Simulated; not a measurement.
# (AgF)2 ring (Ag2F2): a spread of methods and bases

How do the results and run time of (AgF)2 ring (Ag2F2) respond when the settings are drawn wide?

The runs use an electronic-structure code, Gaussian basis; the settings change from run to run.

1 further run of the same task is left out (set aside as unsound or not needed). Runs told in other sessions of the task aren't counted.

### 1 The geometry

An earlier r2SCAN-D4 in a triple-zeta def2 set relaxation fixed the geometry. Ag takes a core potential in def2 sets; no spin-orbit term is included.

4 atoms, charge 0, spin multiplicity 1.

Atoms are counted from 1 here; the program's logs count them from 0.

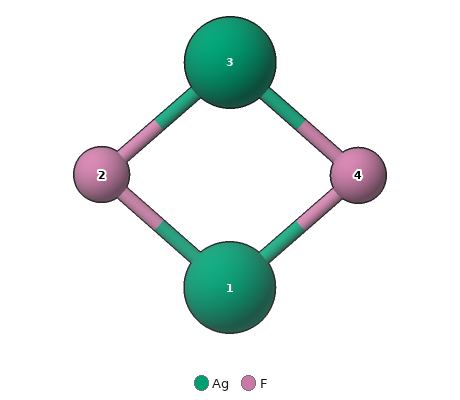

The geometry (silver teal, fluorine pink); atoms are numbered from 1 in the order of the file.

### 2 PBE0/def2-TZVPD

Options: charge -1, multiplicity 2, D3(BJ) dispersion, the search for lower states set to off.

Contents of in.yaml:

```yaml
crystal:
  periodic: [false, false, false]
  atoms:
    - {symbol: Ag, position_ang: [-1.051493, -0.121826, 0.990949]}
    - {symbol: F, position_ang: [0.562096, 1.349529, 0.763465]}
    - {symbol: Ag, position_ang: [1.053190, 0.119921, -0.989063]}
    - {symbol: F, position_ang: [-0.563793, -1.347624, -0.765350]}
basis:
  gaussian: {orbitals: def2-TZVPD}
total_charge: -1
magnetization: {spin_polarized: true, initial_magnetization: 1}
hamiltonian: {xc: {name: PBE0}, dispersion: d3bj}
scf: {lower_state_search: off}
```

On the command line:

```sh
dft run in.yaml --threads 4 --pin off --events-out ev --progress --plain --max-ram 3916MiB
```

Output:

```text
Functional definition: PBE0
  name "PBE0"
  cite "Adamo & Barone, J. Chem. Phys. 110, 6158 (1999) doi:10.1063/1.478522"
  cite "Perdew, Burke & Ernzerhof, Phys. Rev. Lett. 77, 3865 (1996) doi:10.1103/PhysRevLett.77.3865"
  parent pbe
  parameter a = 0.25
  parameter kappa = 0.804
  parameter beta = 0.06672455060314922
  exchange = (1 - a)*pbe_x(kappa = kappa, mu = beta*pi^2/3) + a*exact_x
  correlation = pbe_c(beta = beta)
these checks for a lower state are left out or cut short: stability, starts, cluster_reference, orbital_swaps, neighbouring_geometries, increment
1166 factors; their error is unknown
mean field evaluation 1: about -13431.4016 eV, gradient 1.4e1 eV
mean field evaluation 2: about -13429.2809 eV, gradient 3.1e1 eV
mean field evaluation 4: about -13432.2120 eV, gradient 1.3e0 eV
mean field evaluation 8: about -13432.2203 eV, gradient 3.9e-2 eV
mean field evaluation 16: about -13432.2907 eV, gradient 2.1e-4 eV
mean field -13432.29065433 eV, -493.6275768131 hartree, gradient 1.4e-6 eV, S^2 0.754834; 0 other end points of the search recorded, 0 dependent functions left out
reference -13432.29068502 eV, -493.6275779410 hartree; 29, 28 occupied and 131, 132 virtual orbitals, 1166 factors
Total energy: -13432.37451265 eV, -493.6306585494 hartree
Checks for a lower state left out: stability, starts, cluster_reference, orbital_swaps, neighbouring_geometries, increment
```

Run time: 2.3 s. Hardware: 4 threads of Arm Neoverse V1, shared host.

⟨S²⟩ 0.755.

### 3 r2SCAN/def2-SVP

This run has charge -1, multiplicity 2, high accuracy.

Edit in.yaml of step 2 so:

```diff
@@ -8,6 +8,7 @@
 basis:
-  gaussian: {orbitals: def2-TZVPD}
+  gaussian: {orbitals: def2-SVP}
 total_charge: -1
 magnetization: {spin_polarized: true, initial_magnetization: 1}
-hamiltonian: {xc: {name: PBE0}, dispersion: d3bj}
-scf: {lower_state_search: off}
+hamiltonian: {xc: {name: r2SCAN}}
+accuracy: high
+output: {forces: true}
```

Same command.

Output, shortened:

```text
Functional definition: r2SCAN
  name "r2SCAN"
  cite "Furness, Kaplan, Ning, Perdew & Sun, J. Phys. Chem. Lett. 11, 8208 (2020) doi:10.1021/acs.jpclett.0c02405"
  cite "Furness, Kaplan, Ning, Perdew & Sun, J. Phys. Chem. Lett. 11, 9248 (2020) doi:10.1021/acs.jpclett.0c03077"
  parent r2scan
[...]
1941 factors; integrals over basis functions are off by at most 2.4e-9 eV
[...]
mean field -13429.52888054 eV, -493.5260834982 hartree, gradient 5.9e-8 eV, S^2 0.762132; 1 other end points of the search recorded, 0 dependent functions left out
[...]
reference -13429.52889677 eV, -493.5260840946 hartree; 29, 28 occupied and 61, 62 virtual orbitals, 1941 factors
Total energy: -13429.52889677 eV, -493.5260840946 hartree
Atom 0 at    -1.051493    -0.121826     0.990949 Å, force    -0.197561    -0.024579     0.183706 eV/Å
Atom 1 at     0.562096     1.349529     0.763465 Å, force     0.086486     0.202677     0.113147 eV/Å
Atom 2 at     1.053190     0.119921    -0.989063 Å, force     0.198409     0.026031    -0.183638 eV/Å
Atom 3 at    -0.563793    -1.347624    -0.765350 Å, force    -0.087334    -0.204128    -0.113214 eV/Å
Dipole moment:     0.001052    -0.000595    -0.000006 e Å
```

Wall time 20 s (4 threads of Arm Neoverse V1, shared host); peak memory 0.6 GiB.

Largest force 0.272 eV/Å, ⟨S²⟩ 0.762.

### 4 wB97/def2-mTZVP

Options: charge +1, multiplicity 2.

Edit in.yaml of step 3 so:

```diff
@@ -8,7 +8,7 @@
 basis:
-  gaussian: {orbitals: def2-SVP}
-total_charge: -1
+  gaussian: {orbitals: def2-mTZVP}
+total_charge: 1
 magnetization: {spin_polarized: true, initial_magnetization: 1}
-hamiltonian: {xc: {name: r2SCAN}}
-accuracy: high
+hamiltonian: {xc: {name: wB97}}
+scf: {omitted_lower_state_checks: [starts]}
 output: {forces: true}
```

Same command.

Output, shortened:

```text
Functional definition: wB97
  name "wB97"
  cite "Chai & Head-Gordon, J. Chem. Phys. 128, 084106 (2008) doi:10.1063/1.2834918"
  cite "Becke, J. Chem. Phys. 107, 8554 (1997) doi:10.1063/1.475007"
[...]
  # The coefficients of nought are those of the uniform gas.
[...]
      + integral(e_c_pw_opposite_spin*poly(b97_u_opposite, 1, cos1, cos2, cos3, cos4))
[...]
992 factors; their error is unknown
320 factors; integrals over basis functions are off by at most 5.4e-5 eV
[...]
mean field -13427.23488438 eV, -493.4417806942 hartree, gradient 4.3e-5 eV, S^2 0.767411; 0 other end points of the search recorded, 0 dependent functions left out
[...]
reference -13427.23487271 eV, -493.4417802655 hartree; 28, 27 occupied and 76, 77 virtual orbitals, 992 factors
Total energy: -13427.23487271 eV, -493.4417802655 hartree
Atom 0 at    -1.051493    -0.121826     0.990949 Å, force     0.066832     0.007814    -0.067655 eV/Å
Atom 1 at     0.562096     1.349529     0.763465 Å, force    -0.316520    -0.769354    -0.436059 eV/Å
Atom 2 at     1.053190     0.119921    -0.989063 Å, force    -0.071176    -0.003832     0.066402 eV/Å
Atom 3 at    -0.563793    -1.347624    -0.765350 Å, force     0.320863     0.765372     0.437312 eV/Å
Dipole moment:     0.002014    -0.001582     0.001295 e Å
Checks for a lower state left out: starts
```

It took 17 s on 4 threads of Arm Neoverse V1, shared host.

Largest force 0.939 eV/Å, ⟨S²⟩ 0.767.

### 5 wPBEh/def2-SVP

Options: charge -1, multiplicity 2, restricted open-shell orbitals.

Edit in.yaml of step 4 so:

```diff
@@ -8,6 +8,6 @@
 basis:
-  gaussian: {orbitals: def2-mTZVP}
-total_charge: 1
-magnetization: {spin_polarized: true, initial_magnetization: 1}
-hamiltonian: {xc: {name: wB97}}
+  gaussian: {orbitals: def2-SVP}
+total_charge: -1
+magnetization: {spin_polarized: false, initial_magnetization: 1}
+hamiltonian: {xc: {name: wPBEh}}
 scf: {omitted_lower_state_checks: [starts]}
```

Launched as before.

Output, shortened:

```text
Functional definition: wPBEh
  name "wPBEh"
  cite "Heyd, Scuseria & Ernzerhof, J. Chem. Phys. 118, 8207 (2003) doi:10.1063/1.1564060"
  cite "Krukau, Vydrov, Izmaylov & Scuseria, J. Chem. Phys. 125, 224106 (2006) doi:10.1063/1.2404663"
  cite "Heyd & Scuseria, J. Chem. Phys. 120, 7274 (2004) doi:10.1063/1.1668634"
  cite "Ernzerhof & Perdew, J. Chem. Phys. 109, 3313 (1998) doi:10.1063/1.476928"
  cite "Perdew, Burke & Ernzerhof, Phys. Rev. Lett. 77, 3865 (1996) doi:10.1103/PhysRevLett.77.3865"
  parent pbe
[...]
926 factors; integrals over basis functions are off by at most 9.2e-4 eV
70 factors; integrals over basis functions are off by at most 7.6e-6 eV
[...]
mean field -13423.79117276 eV, -493.3152266266 hartree, gradient 1.3e-5 eV, S^2 0.750000; 0 other end points of the search recorded, 0 dependent functions left out
[...]
reference -13423.79121263 eV, -493.3152280916 hartree; 29, 28 occupied and 61, 62 virtual orbitals, 926 factors
Total energy: -13423.79121263 eV, -493.3152280916 hartree
Atom 0 at    -1.051493    -0.121826     0.990949 Å, force    -0.336156    -0.040859     0.314083 eV/Å
Atom 1 at     0.562096     1.349529     0.763465 Å, force     0.101148     0.237680     0.132578 eV/Å
Atom 2 at     1.053190     0.119921    -0.989063 Å, force     0.337227     0.042128    -0.313724 eV/Å
Atom 3 at    -0.563793    -1.347624    -0.765350 Å, force    -0.102220    -0.238950    -0.132938 eV/Å
Dipole moment:     0.001158    -0.000613    -0.000071 e Å
Checks for a lower state left out: starts
```

It took 3.1 s on 4 threads of Arm Neoverse V1, shared host.

Largest force 0.463 eV/Å.

### 6 The runs in one table

```tsv
level	charge	multiplicity	geometry	functions	energy (eV)	time
PBE0/def2-TZVPD	-1	2	relaxed	160	-13432.375	2.3 s
r2SCAN/def2-SVP	-1	2	relaxed	90	-13429.529	20 s
wB97/def2-mTZVP	1	2	relaxed	104	-13427.235	17 s
wPBEh/def2-SVP	-1	2	relaxed	90	-13423.791	3.1 s
```

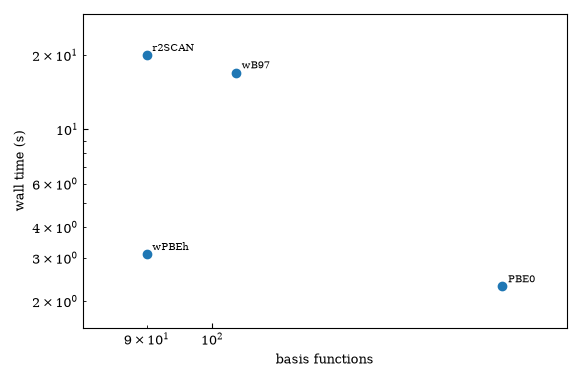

Wall time against the number of basis functions (shared host).

### 7 Summary of results

| quantity | value |
| --- | --- |
| runs | 4 |
| quickest | PBE0/def2-TZVPD, 2.3 s |
| slowest | r2SCAN/def2-SVP, 20 s |

**Reading.** The runs differ in state or geometry as well as level, so their energies can't be set against each other. r2SCAN/def2-SVP took 9 times as long as PBE0/def2-TZVPD. The jobs differ in tasks and options as well as level.
